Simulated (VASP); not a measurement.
# InP with r2SCAN: from relaxation to properties

What structure and properties does r2SCAN give InP, and how near are they to the measured ones? The steps: full relaxation (r2SCAN), second relaxation, single point with fields (r2SCAN), bands along the symmetry lines (r2SCAN), density of states (r2SCAN), zone-centre phonons (r2SCAN), elastic tensor by finite strains (r2SCAN), optical spectrum (r2SCAN), bands along the symmetry lines (r2SCAN + SOC), band structure (HSE06), band structure (TB-mBJ) and a single point (r2SCAN), changed input. Left out of this account: 1 further run (core levels: core levels are not valid at this level). The start is a cell from a database of measured crystal structures.

Method: r2SCAN; plane waves and PAW (In_d, P), in the first sound run; inputs show where later runs differ, in VASP 6.6.1.

Experimental background.

For InP, zinc blende (B3) (undoped (001) wafer, vertical gradient freeze, not indented), “Effect of the Indentation Load on the Raman Spectra of the InP Crystal” (2022, pmc:9331096) gives, by confocal micro-Raman, 532 nm: Raman mode (TO) 306.9 ± 0.3 cm⁻¹ [TO mode is forbidden in backscattering from a (001) surface, so the line is weak].

Report form: the programs' logs are mostly left out.

### Step 1. Set-up

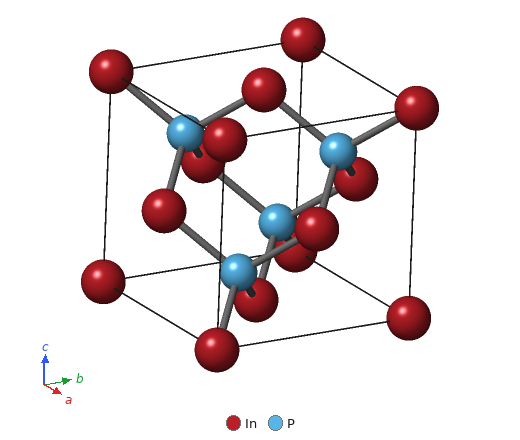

The cell as given, slightly off an axis (indium red, phosphorus blue). This picture shows the conventional cell, with its axes. Bonds to atoms that aren't drawn are left out. Some periodic images of atoms are drawn too.

### Step 2. Full relaxation (r2SCAN)

Properties are meant for the cell that this level of theory prefers, so cell and atoms are relaxed first (ISIF = 3) until forces and stress are small; EDIFFG sets the threshold. r2SCAN adds the kinetic-energy density, costs more than a GGA and is run with LASPH.

Input file INCAR:

```
SYSTEM = InP
PREC = Accurate
ENCUT = 400
EDIFF = 1E-06
NELM = 100
ISMEAR = 0
SIGMA = 0.05
LREAL = .FALSE.
ALGO = Normal
METAGGA = R2SCAN
LASPH = .TRUE.
NBANDS = 15
LORBIT = 11
LWAVE = .FALSE.
LCHARG = .FALSE.
KPAR = 2
IBRION = 2
NSW = 60
ISIF = 3
EDIFFG = -0.01
```

Input file POSCAR:

```
InP
1.0
    0.0000000000      2.9343500000      2.9343500000
    2.9343500000      0.0000000000      2.9343500000
    2.9343500000      2.9343500000      0.0000000000
In P
1 1
Direct
    0.0000000000      0.0000000000      0.0000000000
    0.2500000000      0.2500000000      0.2500000000
```

Input file KPOINTS:

```
Automatic mesh
0
Gamma
7 7 7
0 0 0
```

The projector-augmented-wave data sets are In_d and P (PBE family, release 64).

The run is started by

```console
$ mpirun -np 2 vasp_std
```

It took 2.5 min on 2 MPI ranks of AMD EPYC 7571, shared host; peak memory 0.26 GiB.

The gap is read on the k-mesh alone, so it is an upper bound where the band edges lie off the mesh. The PAW data sets were made with PBE, which is usual practice but a small mismatch for other functionals. The run keeps the 24 symmetry operations of its start, so it cannot find a distortion of lower symmetry.

Relaxation path:

| step | energy less that of the first step (eV) | largest force (eV/Å) | pressure (GPa) | volume (Å³) |
| --- | --- | --- | --- | --- |
| 1 | 0.0000 | 0.0000 | 1.31 | 50.53 |
| 2 | -0.0019 | 0.0000 | -0.81 | 52.06 |
| 3 | -0.0035 | 0.0000 | 0.02 | 51.42 |

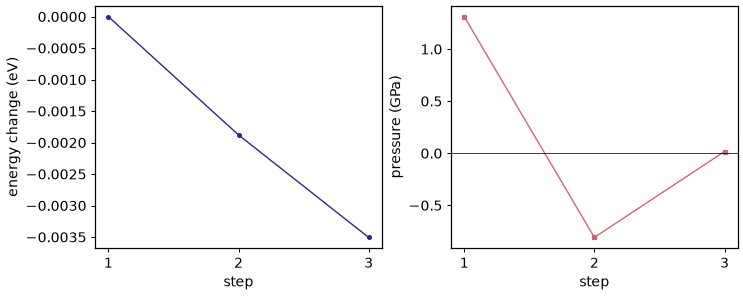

Energy and pressure along the relaxation.

```
conventional cell, symmetrised  before  after  change
                         a (Å)   5.869  5.903  +0.6 %
                         b (Å)   5.869  5.903  +0.6 %
                         c (Å)   5.869  5.903  +0.6 %
              volume (Å³/atom)   25.27  25.71  +1.8 %
```

Final coordinates:

```xyz
2
Lattice="0.0000 2.9515 2.9515 2.9515 0.0000 2.9515 2.9515 2.9515 0.0000" Properties=species:S:1:pos:R:3 pbc="T T T"
In    0.0000    0.0000    0.0000
P     1.4757    1.4757    1.4757
```

This step gave:

```
electrons                       : 18
bands                           : 15
irreducible k-points            : 20
symmetry operations             : 24
free energy (TOTEN)             : -32.29 eV
Fermi energy                    : 5.072 eV
pressure                        : 0.01689 GPa
metallic                        : no
valence top at k                : 0, 0, 0
conduction bottom at k          : 0, 0, 0
least direct gap at k           : 0, 0, 0
SCF cycles over all ionic steps : 33
gap on the k-mesh               : 1.043 eV
least direct gap on the k-mesh  : 1.043 eV
```

It ends with forces that vanish by symmetry and a pressure of 0.02 GPa. The volume lies +1.8 % from that of the database's start.

### Step 3. Second relaxation

The basis stayed that of the start cell while the cell moved. A rerun from the cell reached resets it; the error of the finite cutoff stays.

INCAR is that of step 2.

Input file POSCAR:

```
InP
1.0
    0.0000000000      2.9514518571      2.9514518571
    2.9514518571      0.0000000000      2.9514518571
    2.9514518571      2.9514518571      0.0000000000
In P
1 1
Direct
    0.0000000000      0.0000000000      0.0000000000
    0.2500000000      0.2500000000      0.2500000000
```

KPOINTS is that of step 2.

The run is started by

```console
$ mpirun -np 2 vasp_std
```

It took 2 min on 2 MPI ranks; peak memory 0.26 GiB.

Little changed from the start: no atom moved by 0.005 Å and no cell edge by 0.1 %.

This step gave:

```yaml
fermi_energy: 5.067 eV
pressure: 0.01969 GPa
scf_cycles_over_all_ionic_steps: 24
gap_on_the_k_mesh: 1.040 eV
least_direct_gap_on_the_k_mesh: 1.040 eV
```

It ends with forces that vanish by symmetry and a pressure of 0.02 GPa. The volume moved by only 0.04 %, so the volume is settled.

### Step 4. Single point with fields (r2SCAN)

A single point on the relaxed cell gives a clean self-consistent state, with density, ELF and potential written out.

Changes to INCAR since step 3:

```diff
@@ -14,7 +14,5 @@
 LWAVE = .FALSE.
-LCHARG = .FALSE.
-KPAR = 2
-IBRION = 2
-NSW = 60
-ISIF = 3
-EDIFFG = -0.01
+LCHARG = .TRUE.
+ISIF = 2
+LELF = .TRUE.
+LVHAR = .TRUE.
```

Input file POSCAR:

```
InP
1.0
    0.0000000000      2.9518881636      2.9518881636
    2.9518881636      0.0000000000      2.9518881636
    2.9518881636      2.9518881636      0.0000000000
In P
1 1
Direct
    0.0000000000      0.0000000000      0.0000000000
    0.2500000000      0.2500000000      0.2500000000
```

KPOINTS is that of step 3.

The run is started by

```console
$ mpirun -np 2 vasp_std
```

Wall time 69 s (2 MPI ranks); peak memory 0.21 GiB.

This step gave:

```
SCF cycles                     : 13
bands                          : 16
Fermi energy                   : 5.012 eV
pressure                       : 0.03906 GPa
gap on the k-mesh              : 1.041 eV
least direct gap on the k-mesh : 1.041 eV
```

Valence electrons inside each PAW sphere by angular momentum. Sphere charges, by row:

| atom | s (e) | p (e) | d (e) | tot (e) |
| --- | --- | --- | --- | --- |
| In1 | 0.816 | 0.782 | 9.9 | 11.5 |
| P2 | 1.018 | 1.505 | 0 | 2.523 |

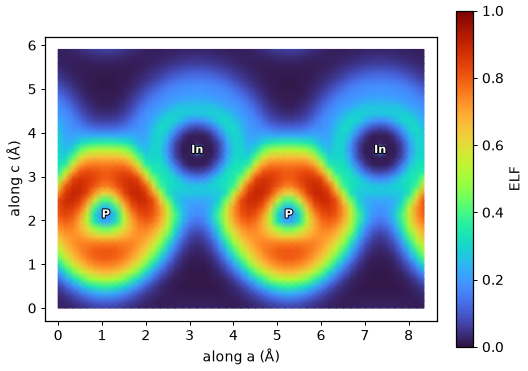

ELF in the ac plane of a cell with a along [110], b along [-110] and c along [001] of the cube at fractional y = 0.000, with atoms of In and P within 0.2 Å of it. It is the smooth field of the valence electrons, not physical close to the nuclei. The map starts off the cell's origin, so that atoms lie inside it.

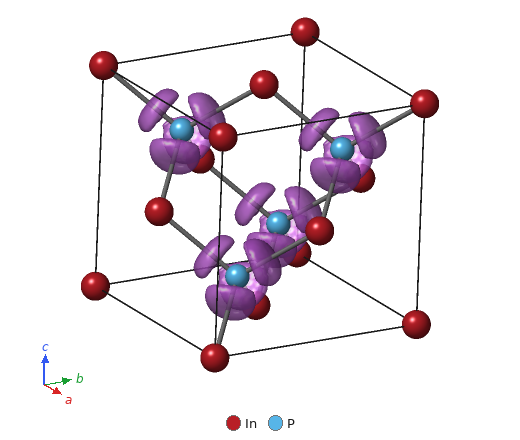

Surface of ELF = 0.81. Bonds to atoms that aren't drawn are left out.

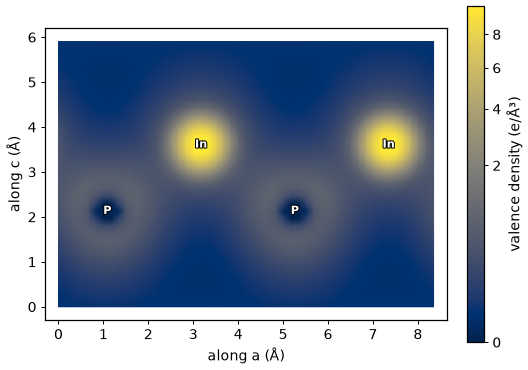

Valence density in the ac plane of a cell with a along [110], b along [-110] and c along [001] of the cube at fractional y = 0.000, with atoms of In and P within 0.2 Å of it. It is the smooth field of the valence electrons, not physical close to the nuclei. The map starts off the cell's origin, so that atoms lie inside it. The colour scale is stretched toward low values.

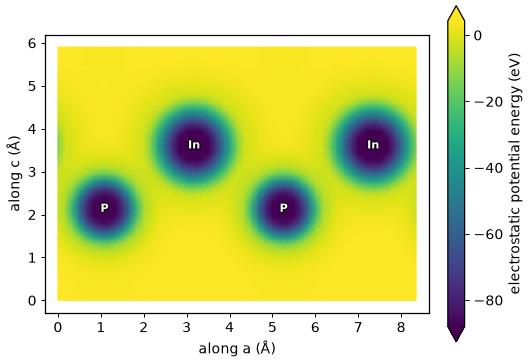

Electrostatic potential energy in the ac plane of a cell with a along [110], b along [-110] and c along [001] of the cube at fractional y = 0.000, with atoms of In and P within 0.2 Å of it. With pseudopotentials it is smooth inside the atoms' cores, unlike the true potential. The map starts off the cell's origin, so that atoms lie inside it.

In this run the pressure is 0.04 GPa, small enough to go on.

### Step 5. Bands along the symmetry lines (r2SCAN)

Levels along the symmetry lines show where the bands peak and cross; KPOINTS_OPT computes them in the converged potential.

Input file INCAR:

```
SYSTEM = InP
PREC = Accurate
ENCUT = 400
EDIFF = 1E-06
NELM = 100
ISMEAR = 0
SIGMA = 0.05
LREAL = .FALSE.
ALGO = Normal
METAGGA = R2SCAN
LASPH = .TRUE.
NBANDS = 21
LORBIT = 11
LWAVE = .FALSE.
LCHARG = .FALSE.
KPAR = 2
```

POSCAR is that of step 4.

KPOINTS is that of step 4.

Input file KPOINTS_OPT:

```
Line mode
16
Line-mode
Reciprocal
  0.00000000   0.00000000   0.00000000 GAMMA
  0.50000000   0.00000000   0.50000000 X

  0.50000000   0.00000000   0.50000000 X
  0.50000000   0.25000000   0.75000000 W

  0.50000000   0.25000000   0.75000000 W
  0.37500000   0.37500000   0.75000000 K

  0.37500000   0.37500000   0.75000000 K
  0.00000000   0.00000000   0.00000000 GAMMA

  0.00000000   0.00000000   0.00000000 GAMMA
  0.50000000   0.50000000   0.50000000 L

  0.50000000   0.50000000   0.50000000 L
  0.62500000   0.25000000   0.62500000 U

  0.62500000   0.25000000   0.62500000 U
  0.50000000   0.25000000   0.75000000 W

  0.50000000   0.25000000   0.75000000 W
  0.50000000   0.50000000   0.50000000 L

  0.50000000   0.50000000   0.50000000 L
  0.37500000   0.37500000   0.75000000 K

  0.62500000   0.25000000   0.62500000 U
  0.50000000   0.00000000   0.50000000 X
```

The run is started by

```console
$ mpirun -np 2 vasp_std
```

Wall time 6.3 min (2 MPI ranks); peak memory 0.28 GiB; 11 min of CPU time.

Spin-orbit coupling is off here; with elements this heavy it splits and shifts levels by tenths of an eV or more.

Numbers from this step:

```
bands                             : 21
Fermi energy                      : 5.005 eV
pressure                          : 0.03573 GPa
least gap on mesh and path        : 1.041 eV
least direct gap on mesh and path : 1.041 eV
```

The electronic bands at the labelled points (eV, zero at the valence-band top; v1 is the highest filled band, c1 the lowest empty one):

```csv
point,v3,v2,v1,c1,c2,c3,c4
Γ,0.00,0.00,0.00,1.04,4.44,4.44,4.44
X,-5.78,-2.34,-2.34,2.04,2.55,9.74,10.16
W,-5.62,-2.97,-2.90,4.58,4.71,5.99,6.59
K,-5.63,-3.31,-1.95,2.65,4.71,7.96,7.97
Γ,0.00,0.00,0.00,1.04,4.44,4.44,4.44
L,-5.76,-0.98,-0.98,1.81,5.16,5.16,7.50
U,-5.63,-3.31,-1.95,2.65,4.71,7.96,7.97
W,-5.62,-2.97,-2.90,4.58,4.71,5.99,6.59
L,-5.76,-0.98,-0.98,1.81,5.16,5.16,7.50
K,-5.63,-3.31,-1.95,2.65,4.71,7.96,7.97
jump to U,-5.63,-3.31,-1.95,2.65,4.71,7.96,7.97
X,-5.78,-2.34,-2.34,2.04,2.55,9.74,10.16
```

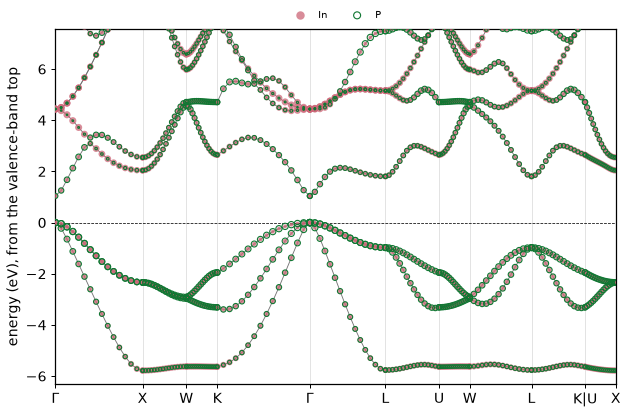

Electronic bands along the path; dots are coloured as in the legend, and their area grows with the weight.

The path finds the gap of the mesh within 0.02 eV, so the mesh comes close to both band edges.

### Step 6. Density of states (r2SCAN)

A density of states needs more k-points than a total energy; ISMEAR = -5 takes tetrahedra, and LORBIT projects the states on the PAW spheres. The mesh is finer than in the run before.

Changes to INCAR since step 5:

```diff
@@ -5,3 +5,3 @@
 NELM = 100
-ISMEAR = 0
+ISMEAR = -5
 SIGMA = 0.05
@@ -16 +16,2 @@
 KPAR = 2
+NEDOS = 2001
```

POSCAR is that of step 5.

Input file KPOINTS:

```
Automatic mesh
0
Gamma
10 10 10
0 0 0
```

The run is started by

```console
$ mpirun -np 2 vasp_std
```

Elapsed: 2.7 min, on 2 MPI ranks; peak memory 0.29 GiB.

This step gave:

| Item | Value |
| --- | --- |
| irreducible k-points | 47 |
| free energy (TOTEN) | -32.30 eV |
| Fermi energy | 4.788 eV |
| pressure | 0.04328 GPa |

The density of states has structure finer than the step of the table below, so its rows give means over 1 eV, whole bins alone (the curve runs from -12.0 to 8.97 eV). Peaks (eV: height): total -5.5: 3.40, 3.1: 2.29, 4.8: 2.65, 6.1: 2.09; P p -5.5: 0.500, -3.0: 0.385, -1.1: 0.544, 4.8: 0.297; In p -3.1: 0.260, -2.3: 0.330, 4.8: 0.387, 6.1: 0.390; In s -5.6: 1.22, 3.1: 0.354; P s -9.5: 0.921, 3.1: 0.127.

States under -12.0 eV and over 9.0 eV are left out. Density of states against energy, zero at the valence-band top; means over each step; values in states/eV/cell:

```csv
energy (eV),total,P p,In p,In s,P s,In d
-11,0.468,0.00231,0.00943,0.0641,0.178,0.0182
-10,1.36,0.00451,0.0599,0.0852,0.592,0.0917
-9,0.124,1.2e-4,0.00732,0.00167,0.0588,0.00962
-8,0,0,0,0,0,0
-7,0,0,0,0,0,0
-6,0.493,0.0722,0.0128,0.184,0.00907,0.00275
-5,0.983,0.147,0.0403,0.311,0.0444,0.0120
-4,0.296,0.0486,0.0170,0.0698,0.0259,0.00788
-3,1.08,0.254,0.163,0.0429,0.0184,0.0195
-2,1.74,0.489,0.277,0.0304,0.0131,0.0385
-1,1.27,0.420,0.177,0.0100,0.00489,0.0459
0,0.136,0.0512,0.0134,4.8e-4,2.7e-4,0.00757
1,0.00134,1.3e-4,1.5e-5,3.4e-4,3.1e-4,0
2,0.265,0.0217,0.0215,0.0466,0.0299,0.00620
3,1.65,0.177,0.136,0.253,0.0995,0.0535
4,0.949,0.121,0.107,0.0934,0.0296,0.0321
5,1.56,0.165,0.275,0.0558,0.0188,0.0537
6,1.52,0.151,0.299,0.0197,0.0197,0.0562
7,1.12,0.152,0.174,0.0146,0.0199,0.0512
8,1.05,0.114,0.127,0.0113,0.0124,0.0664
```

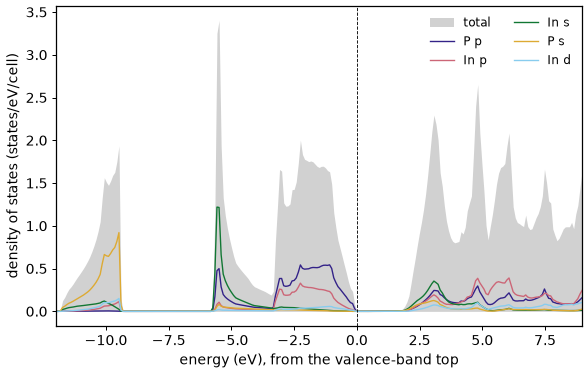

Density of states against energy.

The gap on this mesh is 1.04 eV. In the top eV of the valence band the largest shares in the PAW spheres are P p 36 % and In p 12 %; in the lowest eV of the conduction band, In s 24 %, P s 18 % and P p 10 %. The rest lies in smaller channels or between the spheres.

### Step 7. Zone-centre phonons (r2SCAN)

Zone-centre modes test whether the atoms sit at a minimum within this cell. IBRION = 6 takes the force constants from differences of forces between displaced cells, so the forces must be tight.

Input file INCAR:

```
SYSTEM = InP
PREC = Accurate
ENCUT = 400
EDIFF = 1E-08
NELM = 100
ISMEAR = 0
SIGMA = 0.05
LREAL = .FALSE.
ALGO = Normal
METAGGA = R2SCAN
LASPH = .TRUE.
NBANDS = 15
LORBIT = 11
LWAVE = .FALSE.
LCHARG = .FALSE.
KPAR = 2
IBRION = 6
NFREE = 2
POTIM = 0.015
ISIF = 2
NSW = 1
```

POSCAR is that of step 6.

Input file KPOINTS:

```
Automatic mesh
0
Gamma
13 13 13
0 0 0
```

The run is started by

```console
$ mpirun -np 2 vasp_std
```

Wall time 42 min (2 MPI ranks); peak memory 0.72 GiB; 78 min of CPU time.

The last energy, forces, stress and levels in OUTCAR belong to the last displaced cell, not to the cell of POSCAR.

This step gave:

```yaml
bands: 15
irreducible_k_points: 84
pressure_of_the_cell: 0.01039 GPa
largest_force_of_the_cell: 0 eV/Å
```

Transverse limit, no LO-TO splitting. The modes at Γ (shares of kinetic energy by element, %):

```
mode  frequency (cm⁻¹)  symmetry  In %  P %
   1              -0.4  acoustic    79   21
   2              -0.4  acoustic    79   21
   3              -0.4  acoustic    79   21
   4             295.5        T2    21   79
   5             295.5        T2    21   79
   6             295.5        T2    21   79
```

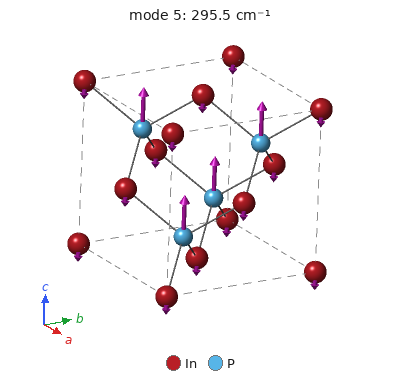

Displacement patterns of mode 5 at Γ; arrows are exaggerated. Bonds to atoms that aren't drawn are left out. Some periodic images of atoms are drawn too.

The three acoustic modes lie within 0.4 cm⁻¹ of zero, and all others are real. By the characters of their eigenvectors the optical modes sort into (cm⁻¹) Raman active: T2 295; infrared active: T2 295.

### Step 8. Elastic tensor by finite strains (r2SCAN)

IBRION = 6 with ISIF = 3 strains the cell both ways at fixed fractional positions, and adds the ions' share afterwards from the force constants. Stress converges slowly with the basis, so the cutoff is raised.

Changes to INCAR since step 7:

```diff
@@ -2,4 +2,4 @@
 PREC = Accurate
-ENCUT = 400
-EDIFF = 1E-08
+ENCUT = 500
+EDIFF = 1E-07
 NELM = 100
@@ -19,3 +19,3 @@
 POTIM = 0.015
-ISIF = 2
+ISIF = 3
 NSW = 1
```

POSCAR is that of step 7.

Input file KPOINTS:

```
Automatic mesh
0
Gamma
7 7 7
0 0 0
```

The run is started by

```console
$ mpirun -np 2 vasp_std
```

Elapsed: 46 min, on 2 MPI ranks; peak memory 0.49 GiB.

Numbers from this step:

```yaml
irreducible_k_points: 20
pressure_of_the_cell: -0.009205 GPa
mechanically_stable: yes
bulk_modulus_voigt: 68.37 GPa
shear_modulus_voigt: 36.66 GPa
bulk_modulus_hill: 68.37 GPa
shear_modulus_hill: 34.53 GPa
young_s_modulus: 88.66 GPa
poisson_s_ratio: 0.2839
```

Elastic constants with relaxed ions, Voigt order xx yy zz yz xz xy (GPa):

```
98.21 53.45 53.45  0.00  0.00  0.00
53.45 98.21 53.45  0.00  0.00  0.00
53.45 53.45 98.21  0.00  0.00  0.00
 0.00  0.00  0.00 46.18  0.00  0.00
 0.00  0.00  0.00  0.00 46.18  0.00
 0.00  0.00  0.00  0.00  0.00 46.18
```

Elastic constants with clamped ions, Voigt order xx yy zz yz xz xy (GPa):

```
98.21 53.45 53.45  0.00  0.00  0.00
53.45 98.21 53.45  0.00  0.00  0.00
53.45 53.45 98.21  0.00  0.00  0.00
 0.00  0.00  0.00 69.32  0.00  0.00
 0.00  0.00  0.00  0.00 69.32  0.00
 0.00  0.00  0.00  0.00  0.00 69.32
```

B/G is 1.98, which by Pugh's rule of thumb (1.75) points to a ductile solid. The Zener ratio 2C44/(C11 - C12) is 2.06, where 1 means isotropic. With the density of 4.71 g/cm³ the Hill moduli give sound speeds of 4.93 km/s (longitudinal) and 2.71 km/s (transverse), and from their mean a Debye temperature of 305 K.

### Step 9. Optical spectrum (r2SCAN)

LOPTICS sums transitions from filled to empty bands. The mesh is finer than in the run before. NBANDS is raised for it.

Input file INCAR:

```
SYSTEM = InP
PREC = Accurate
ENCUT = 400
EDIFF = 1E-06
NELM = 100
ISMEAR = 0
SIGMA = 0.05
LREAL = .FALSE.
ALGO = Normal
METAGGA = R2SCAN
LASPH = .TRUE.
NBANDS = 25
LORBIT = 11
LWAVE = .FALSE.
LCHARG = .FALSE.
KPAR = 2
LOPTICS = .TRUE.
NEDOS = 1500
CSHIFT = 0.1
```

POSCAR is that of step 8.

Input file KPOINTS:

```
Automatic mesh
0
Gamma
10 10 10
0 0 0
```

The run is started by

```console
$ mpirun -np 2 vasp_std
```

Elapsed: 3.1 min, on 2 MPI ranks; peak memory 0.36 GiB.

These are independent-particle spectra without excitons or local fields, and fine structure depends on the mesh and on CSHIFT.

Numbers from this step:

```yaml
bands: 25
irreducible_k_points: 47
fermi_energy: 4.987 eV
pressure: 0.03305 GPa
gap_on_the_k_mesh: 1.042 eV
least_direct_gap_on_the_k_mesh: 1.042 eV
```

The imaginary dielectric function, xx has structure finer than the step of the table below, so its rows give means over 1 eV, whole bins alone (the curve runs from 0 to 25.0 eV). Peaks (eV: height): 2.7: 9.32, 3.6: 10.8, 4.5: 27.2, 5.3: 17.8, 6.0: 10.2.

Imaginary dielectric function, xx against photon energy; means over each step:

```csv
photon energy (eV),"imaginary dielectric function, xx"
1,1.10
2,2.74
3,8.04
4,12.3
5,14.9
6,8.09
7,5.06
8,2.96
9,1.85
10,1.35
11,0.879
12,0.586
13,0.500
14,0.324
15,0.245
16,0.200
17,0.263
18,0.279
19,0.284
20,0.339
21,0.250
22,0.197
23,0.155
24,0.187
```

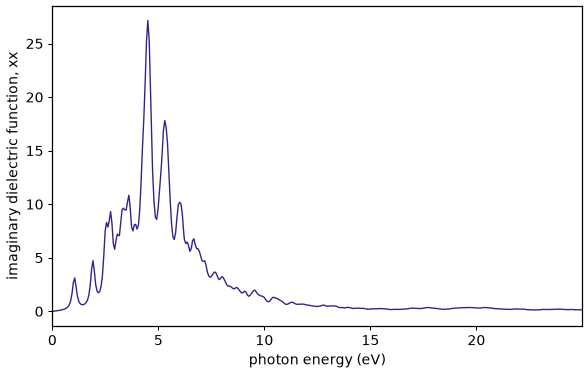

Imaginary dielectric function, xx against photon energy.

Table of real dielectric function, xx by photon energy:

```csv
photon energy (eV),"real dielectric function, xx"
0,10.2
1,11.3
2,10.3
3,11.5
4,11.2
5,3.07
6,-3.06
7,-4.34
8,-2.87
9,-2.03
10,-1.87
11,-1.24
12,-0.793
13,-0.439
14,-0.264
15,0.0204
16,0.181
17,0.348
18,0.331
19,0.520
20,0.447
21,0.425
22,0.499
23,0.608
24,0.588
```

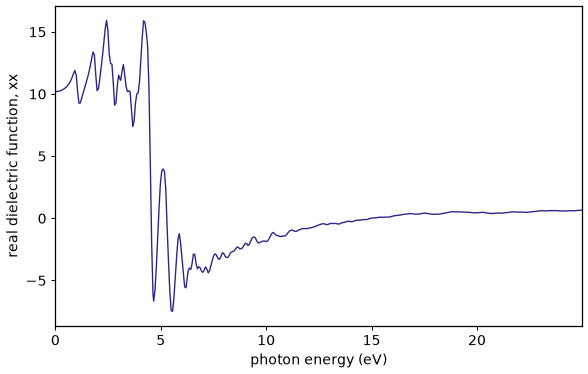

Real dielectric function, xx against photon energy.

The mean of ε2 over directions passes 5 % of its top at 0.93 eV, against a least direct gap of 1.04 eV on this mesh; what lies under the gap is the tail of the broadening by CSHIFT.

(Part 1 of 2 ends here.)

[Lines on the potential files, build, host, timing and source positions are cut from VASP's logs without a mark.]

[Logs are printed without paths, hosts, clocks, repeated set-up lines and the standing remarks that a program may print on its own settings, such as how far it seeks lower states.]

[Hosts, paths, dates, database ids (printed as entryN), source tags and the programs' standing remarks are cut or masked in the printed files.]

[A measured line is paired with the nearest computed mode of its activity, which favours agreement.]

[In band tables of VASP the shares of atoms and orbitals are scaled to a sum of 1 inside the atoms' spheres.]
